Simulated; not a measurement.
# CH₉NOSi₂: one molecule under many settings

How do the results and run time of CH₉NOSi₂ respond when the settings are drawn wide?

Program: an electronic-structure code, Gaussian basis. Level of theory: the settings change from run to run. These are calculated values, not measurements.

## Step 1: The molecule

An earlier PBE0-D4 in a triple-zeta def2 set relaxation fixed the geometry.

SMILES `C[Si](N)(O)[SiH3]`, 14 atoms, charge 0, spin multiplicity 1.

Atoms are counted from 1 here; the program's logs count them from 0.

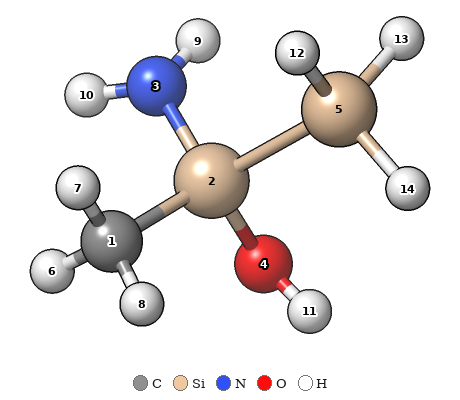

The geometry (carbon grey, silicon light orange, nitrogen blue, oxygen red, hydrogen white); atoms are numbered from 1 in the order of the file.

## Step 2: revPBE/cc-pVDZ

Options: charge +1, multiplicity 2, restricted open-shell orbitals, atoms shaken by 0.08 Å, high accuracy.

in.yaml reads:

```yaml
crystal:
  periodic: [false, false, false]
  atoms:
    - {symbol: C, position_ang: [-1.355053, 0.171958, 1.214754]}
    - {symbol: Si, position_ang: [-0.076883, 0.533106, -0.099885]}
    - {symbol: N, position_ang: [0.987341, 1.477694, 0.823299]}
    - {symbol: O, position_ang: [-0.884876, 1.335680, -1.432916]}
    - {symbol: Si, position_ang: [0.914142, -1.339979, -1.099401]}
    - {symbol: H, position_ang: [-1.756310, 0.883646, 1.707386]}
    - {symbol: H, position_ang: [-0.860710, -0.619199, 1.968004]}
    - {symbol: H, position_ang: [-2.134715, -0.694410, 0.948405]}
    - {symbol: H, position_ang: [1.911843, 1.710223, 0.241577]}
    - {symbol: H, position_ang: [0.627684, 1.973142, 1.436278]}
    - {symbol: H, position_ang: [-1.377216, 0.770974, -1.887059]}
    - {symbol: H, position_ang: [1.383393, -2.322273, 0.000792]}
    - {symbol: H, position_ang: [2.237529, -0.930360, -1.799805]}
    - {symbol: H, position_ang: [0.050076, -2.147402, -1.915521]}
basis:
  gaussian: {orbitals: cc-pVDZ}
total_charge: 1
magnetization: {spin_polarized: false, initial_magnetization: 1}
hamiltonian: {xc: {name: revPBE}}
accuracy: high
output: {forces: true}
```

Command:

```bash
dft run in.yaml --threads 4 --pin off --events-out ev --progress --plain --max-ram 10444MiB
```

Standard output, shortened:

```text
Functional definition: revPBE
  name "revPBE"
  cite "Zhang & Yang, Phys. Rev. Lett. 80, 890 (1998) doi:10.1103/PhysRevLett.80.890"
  cite "Perdew, Burke & Ernzerhof, Phys. Rev. Lett. 77, 3865 (1996) doi:10.1103/PhysRevLett.77.3865"
[...]
2959 factors; integrals over basis functions are off by at most 3.7e-9 eV
[...]
mean field -20461.68498438 eV, -751.9530537479 hartree, gradient 9.7e-8 eV, S^2 0.750000; 4 other end points of the search recorded, 0 dependent functions left out
[...]
reference -20461.68498967 eV, -751.9530539421 hartree; 29, 28 occupied and 94, 95 virtual orbitals, 2959 factors
Total energy: -20461.68498967 eV, -751.9530539421 hartree
Atom 0 at    -1.355053     0.171958     1.214754 Å, force     2.083197   -10.571146    -2.746378 eV/Å
Atom 1 at    -0.076883     0.533106    -0.099885 Å, force    -2.590306     0.128921     0.220727 eV/Å
Atom 2 at     0.987341     1.477694     0.823299 Å, force     8.037525    -5.896964   -10.918952 eV/Å
Atom 3 at    -0.884876     1.335680    -1.432916 Å, force     4.806825     4.385254     4.217058 eV/Å
Atom 4 at     0.914142    -1.339979    -1.099401 Å, force     2.661702    -1.272317     0.525646 eV/Å
Atom 5 at    -1.756310     0.883646     1.707386 Å, force    -3.383488     6.029624     3.681577 eV/Å
Atom 6 at    -0.860710    -0.619199     1.968004 Å, force     0.018497     1.785723    -0.950322 eV/Å
Atom 7 at    -2.134715    -0.694410     0.948405 Å, force     0.675024     2.063223    -0.093968 eV/Å
Atom 8 at     1.911843     1.710223     0.241577 Å, force    -2.170731     0.355905     2.255018 eV/Å
Atom 9 at     0.627684     1.973142     1.436278 Å, force    -3.804763     6.970066     8.636403 eV/Å
Atom 10 at    -1.377216     0.770974    -1.887059 Å, force    -4.147087    -4.584021    -4.036442 eV/Å
Atom 11 at     1.383393    -2.322273     0.000792 Å, force    -0.344387     0.637508    -0.016577 eV/Å
Atom 12 at     2.237529    -0.930360    -1.799805 Å, force    -0.754323     0.224834     0.143971 eV/Å
Atom 13 at     0.050076    -2.147402    -1.915521 Å, force    -1.087684    -0.256611    -0.917761 eV/Å
Dipole moment:     0.080896    -0.007090     0.117924 e Å
```

Run time: 11 s. Hardware: 4 threads of Intel Xeon Platinum 8488C, shared host; peak memory 0.6 GiB.

Largest force 14.785 eV/Å.

## Step 3: PBEsol/def2-TZVPD

This run has atoms shaken by 0.15 Å, D3(BJ) dispersion, high accuracy, the search for lower states set to off.

in.yaml reads:

```yaml
crystal:
  periodic: [false, false, false]
  atoms:
    - {symbol: C, position_ang: [-1.299495, -0.014359, 1.119315]}
    - {symbol: Si, position_ang: [0.110073, 0.364227, 0.098463]}
    - {symbol: N, position_ang: [0.889895, 1.459810, 0.559886]}
    - {symbol: O, position_ang: [-0.509099, 1.489849, -1.421924]}
    - {symbol: Si, position_ang: [1.015401, -1.256863, -0.774925]}
    - {symbol: H, position_ang: [-1.823748, 0.891234, 1.603841]}
    - {symbol: H, position_ang: [-0.866185, -0.697734, 1.949946]}
    - {symbol: H, position_ang: [-2.307406, -0.752713, 0.565627]}
    - {symbol: H, position_ang: [1.803736, 1.833839, 0.194873]}
    - {symbol: H, position_ang: [0.534869, 2.023871, 0.930759]}
    - {symbol: H, position_ang: [-0.913457, 0.710737, -1.751041]}
    - {symbol: H, position_ang: [1.293801, -2.339886, 0.257625]}
    - {symbol: H, position_ang: [2.309167, -0.695684, -1.819516]}
    - {symbol: H, position_ang: [-0.051827, -2.036935, -1.839677]}
basis:
  gaussian: {orbitals: def2-TZVPD}
hamiltonian: {xc: {name: PBEsol}, dispersion: d3bj}
accuracy: high
scf: {lower_state_search: off}
```

Same command.

Standard output, shortened:

```text
Functional definition: PBEsol
  name "PBEsol"
  cite "Perdew et al., Phys. Rev. Lett. 100, 136406 (2008) doi:10.1103/PhysRevLett.100.136406"
  cite "Perdew, Burke & Ernzerhof, Phys. Rev. Lett. 77, 3865 (1996) doi:10.1103/PhysRevLett.77.3865"
  parent pbesol
[...]
4747 factors; integrals over basis functions are off by at most 4.0e-9 eV
[...]
mean field -20411.85584428 eV, -750.1218666245 hartree, gradient 1.8e-8 eV, S^2 0.000000; 0 other end points of the search recorded, 0 dependent functions left out
reference -20411.85585013 eV, -750.1218668393 hartree; 29, 29 occupied and 252, 252 virtual orbitals, 4747 factors
Total energy: -20412.00923781 eV, -750.1275037329 hartree
Checks for a lower state left out: stability, starts, cluster_reference, orbital_swaps, neighbouring_geometries, increment
```

Run time: 10 s. Hardware: 4 threads of Intel Xeon Platinum 8488C, shared host; peak memory 1.8 GiB.

## Step 4: BHLYP/x2c-TZVPPall

in.yaml reads:

```yaml
crystal:
  periodic: [false, false, false]
  atoms:
    - {symbol: C, position_ang: [-1.331523, -0.096945, 1.244559]}
    - {symbol: Si, position_ang: [-0.106256, 0.416792, -0.063937]}
    - {symbol: N, position_ang: [1.074904, 1.394674, 0.691145]}
    - {symbol: O, position_ang: [-0.869474, 1.265048, -1.270567]}
    - {symbol: Si, position_ang: [0.991851, -1.424234, -1.029883]}
    - {symbol: H, position_ang: [-1.795244, 0.784726, 1.697694]}
    - {symbol: H, position_ang: [-0.846641, -0.676575, 2.033247]}
    - {symbol: H, position_ang: [-2.131870, -0.706818, 0.818129]}
    - {symbol: H, position_ang: [1.865895, 1.738573, 0.171248]}
    - {symbol: H, position_ang: [0.809045, 2.042768, 1.415567]}
    - {symbol: H, position_ang: [-1.396814, 0.765886, -1.896178]}
    - {symbol: H, position_ang: [1.418944, -2.415555, -0.003658]}
    - {symbol: H, position_ang: [2.202745, -0.986042, -1.781331]}
    - {symbol: H, position_ang: [0.101439, -2.131599, -1.997236]}
basis:
  gaussian: {orbitals: x2c-TZVPPall}
hamiltonian: {xc: {name: BHLYP}}
output: {forces: true}
```

The command is unchanged.

Standard output, shortened:

```text
Functional definition: BHLYP
  name "BHLYP"
  cite "Becke, J. Chem. Phys. 98, 1372 (1993) doi:10.1063/1.464304"
  cite "Becke, Phys. Rev. A 38, 3098 (1988) doi:10.1103/PhysRevA.38.3098"
  cite "Lee, Yang & Parr, Phys. Rev. B 37, 785 (1988) doi:10.1103/PhysRevB.37.785"
[...]
1740 factors; their error is unknown
[...]
mean field -20514.21162225 eV, -753.8833720856 hartree, gradient 5.0e-5 eV, S^2 0.000000; 0 other end points of the search recorded, 0 dependent functions left out
[...]
reference -20514.21183563 eV, -753.8833799273 hartree; 29, 29 occupied and 274, 274 virtual orbitals, 1740 factors
Total energy: -20514.21183563 eV, -753.8833799273 hartree
Relativity: scalar
Atom 0 at    -1.331523    -0.096945     1.244559 Å, force    -0.147049    -0.026866     0.118647 eV/Å
Atom 1 at    -0.106256     0.416792    -0.063937 Å, force    -0.001244     0.206214    -0.062404 eV/Å
[...]
Atom 4 at     0.991851    -1.424234    -1.029883 Å, force     0.122887    -0.205764    -0.131524 eV/Å
Atom 5 at    -1.795244     0.784726     1.697694 Å, force     0.118270    -0.254364    -0.108541 eV/Å
Atom 6 at    -0.846641    -0.676575     2.033247 Å, force    -0.146396     0.164040    -0.210343 eV/Å
Atom 7 at    -2.131870    -0.706818     0.818129 Å, force     0.205324     0.163215     0.129759 eV/Å
Atom 8 at     1.865895     1.738573     0.171248 Å, force    -0.307175    -0.108941     0.228727 eV/Å
Atom 9 at     0.809045     2.042768     1.415567 Å, force     0.132999    -0.233780    -0.292688 eV/Å
Atom 10 at    -1.396814     0.765886    -1.896178 Å, force     0.292023     0.341462     0.349111 eV/Å
Atom 11 at     1.418944    -2.415555    -0.003658 Å, force    -0.073877     0.173951    -0.178196 eV/Å
Atom 12 at     2.202745    -0.986042    -1.781331 Å, force    -0.207029    -0.078946     0.132772 eV/Å
Atom 13 at     0.101439    -2.131599    -1.997236 Å, force     0.152916     0.118034     0.165173 eV/Å
Dipole moment:    -0.133007     0.073273     0.088730 e Å
```

Wall time 4.6 s (4 threads of Intel Xeon Platinum 8488C, shared host); peak memory 1.1 GiB.

Largest force 0.569 eV/Å, dipole 0.84 D.

## Step 5: PBE-QIDH/6-31++G**

Set apart from the defaults: atoms shaken by 0.15 Å, finite nuclei, the search for lower states set to light.

in.yaml reads:

```yaml
crystal:
  periodic: [false, false, false]
  atoms:
    - {symbol: C, position_ang: [-1.258451, -0.015165, 1.383263]}
    - {symbol: Si, position_ang: [0.247429, 0.304782, 0.191032]}
    - {symbol: N, position_ang: [0.887236, 1.366137, 0.392828]}
    - {symbol: O, position_ang: [-0.809685, 1.239977, -1.060354]}
    - {symbol: Si, position_ang: [1.052570, -1.396852, -1.060374]}
    - {symbol: H, position_ang: [-1.787136, 0.818926, 1.820187]}
    - {symbol: H, position_ang: [-0.998554, -0.572649, 2.098268]}
    - {symbol: H, position_ang: [-2.146592, -0.947413, 1.031001]}
    - {symbol: H, position_ang: [1.977186, 1.627140, 0.124057]}
    - {symbol: H, position_ang: [0.817419, 1.638594, 1.386275]}
    - {symbol: H, position_ang: [-1.522028, 0.822229, -1.754957]}
    - {symbol: H, position_ang: [1.504040, -2.550088, -0.095498]}
    - {symbol: H, position_ang: [2.312291, -0.938421, -1.656342]}
    - {symbol: H, position_ang: [0.092717, -1.988934, -1.831937]}
basis:
  gaussian: {orbitals: "6-31++G**", nuclear_model: gaussian}
hamiltonian: {xc: {name: PBE-QIDH}}
scf: {lower_state_search: light}
```

Launched as before.

Standard output, shortened:

```text
Functional definition: PBE-QIDH
  name "PBE-QIDH"
  cite "Brémond, Sancho-García, Pérez-Jiménez & Adamo, J. Chem. Phys. 141, 031101 (2014) doi:10.1063/1.4890314"
  cite "Perdew, Burke & Ernzerhof, Phys. Rev. Lett. 77, 3865 (1996) doi:10.1103/PhysRevLett.77.3865"
[...]
1406 factors; integrals over basis functions are off by at most 1.1e-3 eV
[...]
mean field -20440.06388469 eV, -751.1584929896 hartree, gradient 4.0e-6 eV, S^2 0.000000; 0 other end points of the search recorded, 0 dependent functions left out
13 core orbitals not correlated: weight in the atoms' cores, before any rotation towards them, 0.999 or more for the frozen orbitals, at most 0.000 for the correlated occupied ones
reference -20440.06391734 eV, -751.1584941892 hartree; 16, 16 occupied and 128, 128 virtual orbitals, 1406 factors
second order -22.42882254 eV of doubles, -0.00000000 eV of singles
Total energy: -20447.54019152 eV, -751.4332421977 hartree
```

It took 2.4 s on 4 threads of Intel Xeon Platinum 8488C, shared host; peak memory 0.41 GiB.

(Continued in part 2 of 2.)
